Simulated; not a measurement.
## NbP2: single-point calculation

NbP2 (C2/m, 6 atoms in the cell), computed with DFT PBE, scalar-relativistic, plane waves, PAW, no spin polarisation.

The structure derives from a Materials Project entry. Figures and captions count atoms from 1; the log counts them from 0 in places.

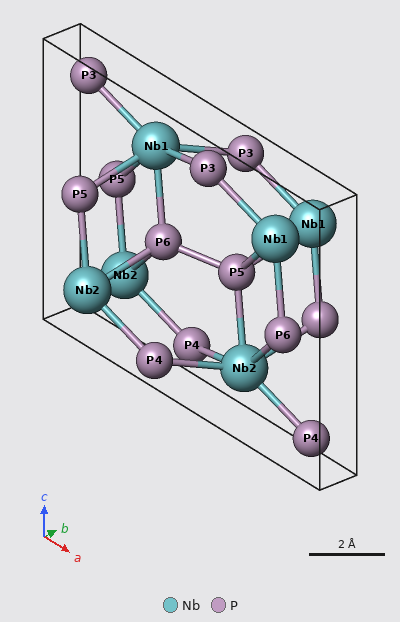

*The structure (ball-and-stick view of the cell 2 times as large as that of the calculation, set on its symmetry axes, seen slightly off an axis; atoms are numbered from 1 in the order of the input).*

### Input file
```yaml
crystal:
  lattice:
    - [4.4440020554, -1.6518650772, 0.0]
    - [4.4440020554, 1.6518650772, 0.0]
    - [-3.6822427295, 0.0, 6.6228942391]
  atoms:
    - { symbol: Nb, position: [0.84014981, 0.84014981, 0.79883344] }
    - { symbol: Nb, position: [0.15985019, 0.15985019, 0.20116656] }
    - { symbol: P, position: [0.59729157, 0.59729157, 0.90151873] }
    - { symbol: P, position: [0.40270843, 0.40270843, 0.09848127] }
    - { symbol: P, position: [0.13267672, 0.13267672, 0.52639047] }
    - { symbol: P, position: [0.86732328, 0.86732328, 0.47360953] }
basis:
  ecutwfc: 420
  ecutrho_ratio: 4
kpoints:
  mp_grid: { grid: [10, 10, 4] }
hamiltonian:
  xc: pbe
scf:
  occupations: { method: gaussian, width: 0.05 }
output:
  forces: true
  stress: true
  eigenvalues: true
```

Command:
```bash
dft run input.yaml --threads 8 --pin off --max-ram 15360MiB --backend cpu --events-out ev --progress --plain --runs-dir out
```

### Output
```
Engine: dft, x86_64-unknown-linux-gnu
Pseudopotentials: kind: paw
Pseudopotential: Nb, paw, valence charge 13, recommended cutoff 420 eV (normal), Nb.paw
Pseudopotential: P, paw, valence charge 5, recommended cutoff 420 eV (normal), P.paw
Functional definition: PBE
  parameter kappa = 0.804
  parameter beta = 0.06672455060314922
  exchange = pbe_x(kappa = kappa, mu = beta*pi^2/3)
  correlation = pbe_c(beta = beta)
Crystal: 6 atoms, lattice volume = 97.236 Å³
Basis set: ecut = 420 eV, 1899 PW (Γ), exchange–correlation on 64×64×108 points (8 copies of the dense FFT grid, shifted against one another)
Bands: 29, of which v1, the nominal top of the filled ones, is band 23 counted from 1 (22 counted from 0)
Symmetry: 4 space group operations
Space group: C2/m (ITA 12), of the structure as read, at distance tolerance 4.6e-5 Å
k-points: 117 of 400
Non-local potential: Nb, projectors of the file, l = 0: 3, l = 1: 2, l = 2: 2, l = 3: 1
Non-local potential: P, projectors of the file, l = 0: 2, l = 1: 2, l = 2: 2
PAW form: soft (Blöchl's): semilocal exchange-correlation on the pseudo side does not see the compensation charge
PAW one-centre angular grid: Nb, 590 points (default); XC on 64 Gauss nodes
PAW one-centre angular grid: P, 110 points (default); XC on 64 Gauss nodes
Initial density: superposition of atomic densities (neutral atoms: chi_scale 0, normalization atom), corrected by the library's trained network
Initial wavefunctions: pseudopotential atomic-orbital guess
Functional: x = pbe(κ = 0.804, μ = 0.2195149727645171), c = pbe(β = 0.06672455060314922)
SCF iter   1: F=—  HF=-12131.629385 eV  |F-HF|=—  |Δ(HF+E_count)|=         —  Δρ=5.59e-3  dr2=2.35e-2  ethr=1.77e-3  ⟨swp⟩=6.4  Hψ=17002  notcnv=0  defer=1
preconditioner: auto → Kerker (q_TF=auto, 2.408 Å⁻¹)  [metal: Δε(μ)=0.026 eV  Ē_g=7.121 eV  σ=0.050 eV  W_gap=0.28  n_scr=20 (ndim 8)  ℏωp=20.6 eV  f_vac=0.000  D(μ)=0.38/eV (n_scr^D=0)]
SCF iter   2: F=—  HF=-12131.632579 eV  |F-HF|=—  |Δ(HF+E_count)|=   3.19e-3  Δρ=3.22e-3  dr2=8.99e-3  ethr=5.11e-5  ⟨swp⟩=1.2  Hψ=4359  notcnv=0  defer=6
SCF iter   3: F=—  HF=-12131.633954 eV  |F-HF|=—  |Δ(HF+E_count)|=   1.37e-3  Δρ=3.03e-4  dr2=2.31e-4  ethr=1.95e-5  ⟨swp⟩=2.1  Hψ=4342  notcnv=0  defer=6
SCF iter   4: F=—  HF=-12131.633932 eV  |F-HF|=—  |Δ(HF+E_count)|=   2.11e-5  Δρ=1.13e-4  dr2=2.34e-5  ethr=5.01e-7  ⟨swp⟩=2.3  Hψ=4501  notcnv=0  defer=6
SCF iter   5: F=—  HF=-12131.633929 eV  |F-HF|=—  |Δ(HF+E_count)|=   3.37e-6  Δρ=2.54e-5  dr2=7.47e-7  ethr=5.09e-8  ⟨swp⟩=2.0  Hψ=4339  notcnv=0  defer=6
SCF iter   6: F=-12131.633929 eV  HF=-12131.633929 eV  |F-HF|=1.24e-8  |Δ(HF+E_count)|=   8.77e-8  Δρ=6.52e-6  dr2=6.74e-8  ethr=2.17e-10  ⟨swp⟩=9.1  Hψ=15540  notcnv=0
SCF 1 converged in 6 iterations: F = -12131.633929 eV  dr2 = 6.74e-8
  greatest PAW one-centre occupation: 0.998 electrons in one spin orbital (limit 2), on the Nb atom at site 1 (counted from 0), in its partial waves of l = 0
SCF converged after 6 iterations
Free energy (F): -12131.633929 eV
Harris-Foulkes:  -12131.633929 eV  (|F-HF|=1.24e-8)
Internal energy: -12131.633444 eV  (E = F + TS)
E sigma→0 (E₀):  -12131.633687 eV
Entropy (-TS):   -0.000485 eV (-0.081 meV/atom)
Fermi energy:    12.747454 eV
--- Per-component energies (eV) ---
  E_band       = -151.142851
  E_kinetic    = 1073.813502
  E_local      = -2143.760533  (includes V_loc(G=0)·N_el)
  E_nonlocal   = 370.976298
  E_hartree    = 732.698455
  E_xc         = -600.484644
  E_vxc        = -673.810363  (∫ρ·V_xc dr)
  E_paw        = -8423.134634  (= ΣΔE_a)
  E_vpaw       = -243.758180  (= ΣTr[D̂ρ^β])
  E_aug_tail   = 0.000027  (compensation charges beyond the density's cutoff)
  E_ewald      = -3141.741915
  E_smearing   = -0.000485  (= −TS)
  E_closure    = 0.000000  (closes the sum)
  Σ components = -12131.633929   (vs F -12131.633929, Δ=0.00e0)
--- Forces (eV/Å), atoms counted from 1 ---
  atom   1  Nb    -0.00172732    -0.00000000     0.05549245
  atom   2  Nb     0.00172732     0.00000000    -0.05549245
  atom   3  P      0.02777316    -0.00000000    -0.04036429
  atom   4  P     -0.02777316     0.00000000     0.04036429
  atom   5  P      0.22591234    -0.00000000    -0.00356528
  atom   6  P     -0.22591234     0.00000000     0.00356528
  max |Σ_I F_I| component: 6.51e-18 eV/Å
--- Stress (GPa, compression-positive) ---
        0.113446      -0.000000       0.237638
       -0.000000      -1.540872      -0.000000
        0.237639      -0.000000      -0.738784
  P = ⅓ Tr σ = -0.7221 GPa (-7.221 kbar)
--- Band table (eV; the first three rows and the last of 117) ---
  k-point 0: bands = ["-42.0848", "-42.0508", "-18.3797", "-18.2162", "-18.1777", "-18.0924", "-18.0565", "-18.0103", "-0.7887", "1.1673", "3.2980", "5.1718", "6.5540", "7.6859", "7.7228", "10.2278", "10.5145", "10.7082", "10.7648", "10.8152", "11.6307", "11.8444", "12.4806", "13.3589", "13.9848", "14.2654", "15.4338", "16.3116", "16.5968"]
  k-point 1: bands = ["-42.0846", "-42.0511", "-18.3709", "-18.2206", "-18.1771", "-18.0933", "-18.0556", "-18.0159", "-0.6131", "0.7734", "3.5093", "5.1724", "6.6814", "7.6694", "8.0477", "9.7744", "10.2921", "10.4309", "10.9143", "10.9413", "11.8272", "11.8535", "12.1773", "13.5800", "13.9802", "14.3841", "15.4979", "16.2606", "16.2720"]
  k-point 2: bands = ["-42.0843", "-42.0513", "-18.3612", "-18.2259", "-18.1762", "-18.0942", "-18.0547", "-18.0217", "-0.3023", "0.2887", "3.6626", "5.1668", "7.0010", "7.5372", "8.4357", "9.1134", "10.4435", "10.6089", "10.6884", "10.7828", "11.4353", "12.3562", "12.4978", "12.5482", "14.8382", "15.1248", "15.3472", "15.5968", "15.7242"]
  k-point 116: bands = ["-42.0842", "-42.0510", "-18.3772", "-18.2431", "-18.1764", "-18.0946", "-18.0560", "-18.0128", "0.7305", "1.2735", "2.0442", "2.7853", "7.1998", "7.2113", "10.3560", "10.5265", "10.7739", "10.8069", "10.9259", "11.5739", "11.9701", "12.0840", "12.7691", "13.2250", "14.1040", "14.2527", "14.8061", "15.7692", "15.7857"]
```

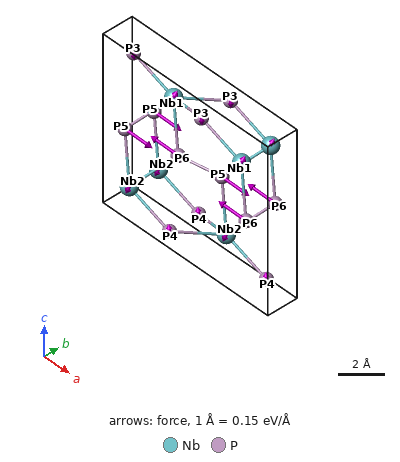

*Forces on the atoms as pink arrows (ball-and-stick view of the cell 2 times as large as that of the calculation, set on its symmetry axes, seen slightly off an axis; atoms are numbered from 1 in the order of the input).*

The largest act on P5, P6 (0.23 eV/Å). The geometry is not a stationary point of this energy.

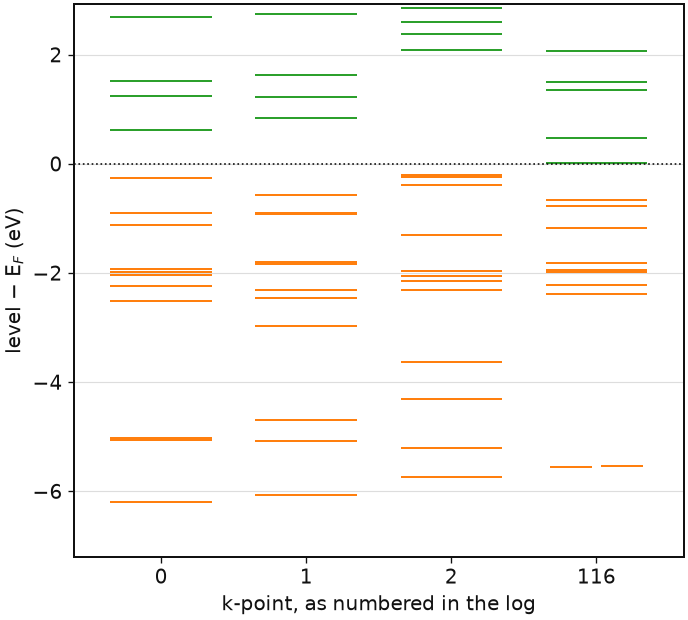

*Kohn–Sham levels near the Fermi level (dotted) at the few k-points that the log prints; levels within 0.02 eV of each other stand side by side.*

The system is metallic on the full mesh.

### Summary

```json
{"quantity": "outcome", "value": "converged"}
{"quantity": "space group (tolerance 0.01 Å)", "value": "C2/m (12)"}
{"quantity": "electrons treated", "value": "46"}
{"quantity": "free energy", "value": "−12131.6339 eV"}
{"quantity": "Fermi energy", "value": "12.747 eV"}
{"quantity": "gap on the k-point mesh", "value": "none (metallic)"}
{"quantity": "pressure", "value": "−0.72 GPa"}
{"quantity": "largest force (length of the vector)", "value": "0.226 eV/Å"}
{"quantity": "hardware", "value": "8 threads of Intel Xeon (Sapphire Rapids), 32 GiB of memory available, shared host"}
{"quantity": "wall time", "value": "1.6 s (CPU time 11 s)"}
{"quantity": "peak memory", "value": "0.68 GiB"}
```
